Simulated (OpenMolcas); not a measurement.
# SF2 (SMILES FSF) at BLYP/def2-TZVP

Wanted: energy and forces of SF2. 

Program for the calculation: OpenMolcas 26.06.

## (1) Starting point

SF2 has 3 atoms, charge 0, and is taken as a singlet. As SMILES, `FSF`. Geometry: relaxed at PBE0-D4/def2-TZVP.

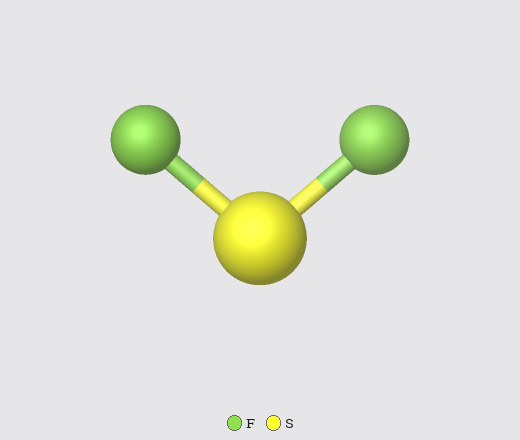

Viewed from a chosen angle; fluorine green, sulfur yellow.

## (2) Energy and gradient at BLYP/def2-TZVP

geom.xyz

```xyz
3

F      0.440140     1.116450     0.365400
S     -0.601990     0.126530    -0.315250
F      0.161840    -1.242970    -0.050150
```

calc.input

```
* F2S Kohn-Sham DFT

&GATEWAY
 BasLib = $CurrDir
 Coord = geom.xyz
 Basis = def2-TZVP
 Group = NoSym

&SEWARD
 GridInput
 Grid=UltraFine
 End of Grid

&SCF
 KSDFT = BLYP
 Thresholds = 1e-10 1e-07 1e-07 1e-05
 PrOrbitals = 1 2

&ALASKA
```

The basis set def2-TZVP is read from a file made from the Basis Set Exchange's data (not shown).

Command:

```bash
$ export MOLCAS_MEM=1860
$ pymolcas calc.input > calc.log
```

What values should one expect? Wanted: total energy; dipole moment; HOMO energy; LUMO energy; HOMO–LUMO gap; largest force on an atom.

**Answer.** As computed:

Level: BLYP/def2-TZVP.

| quantity | value |
| --- | --- |
| total energy | -597.92671 Eh |
| dipole moment | 0.99 D |
| HOMO energy | -5.57 eV |
| LUMO energy | -2.63 eV |
| HOMO–LUMO gap | 2.93 eV |
| largest force on an atom | 1.625 eV/Å |

The largest force is 1.63 eV/Å: the shape isn't a stationary point for this species at this level. The measured dipole moment is 1.05 D (NIST CCCBDB); the computed value is 0.06 D (6 %) too low.

**Sources of the measured values.**

From NIST CCCBDB, for the gas: dipole moment 1.05 D.

The OpenMolcas run behind this (3 atoms in its input) took 21 s of wall time on one thread of Arm Neoverse V1. The host was shared with other jobs.
